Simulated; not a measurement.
# BN: crystal structure

BN in the orthorhombic space group Fmm2; a = 2.501 Å, b = 6.958 Å and c = 4.328 Å. Cell and atoms were relaxed with r²SCAN.

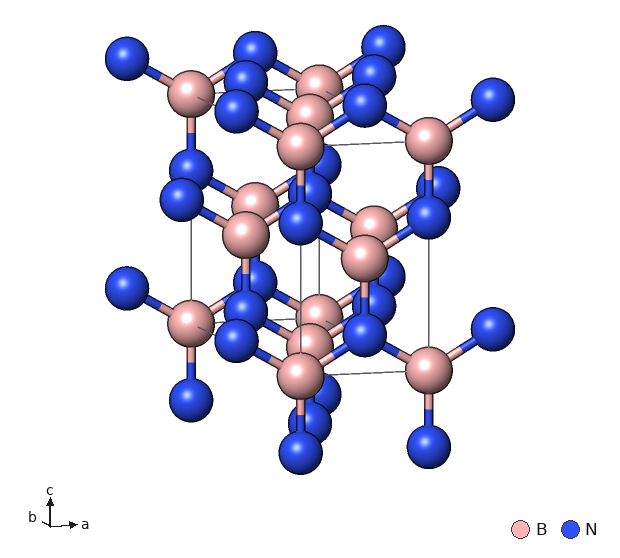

Atoms beyond the cell are drawn where they complete the neighbours of those inside.

Around each B lie three N, in a flat triangle, 1.44 Å away. Each N is bound to three B. The bonds drawn link the atoms into layers; none run from one layer to the next.

With 4 formula units in a cell of 75.3 Å³ the density is 2.19 g/cm³. This is not the usual form of BN, which has the space group P6₃/mmc.

Measured cost: 8.5 s on 4 threads of Arm Neoverse V1, shared host (cell relaxation, r2SCAN, BN, 2 atoms, k-mesh 8×8×8, cutoff 600 eV).
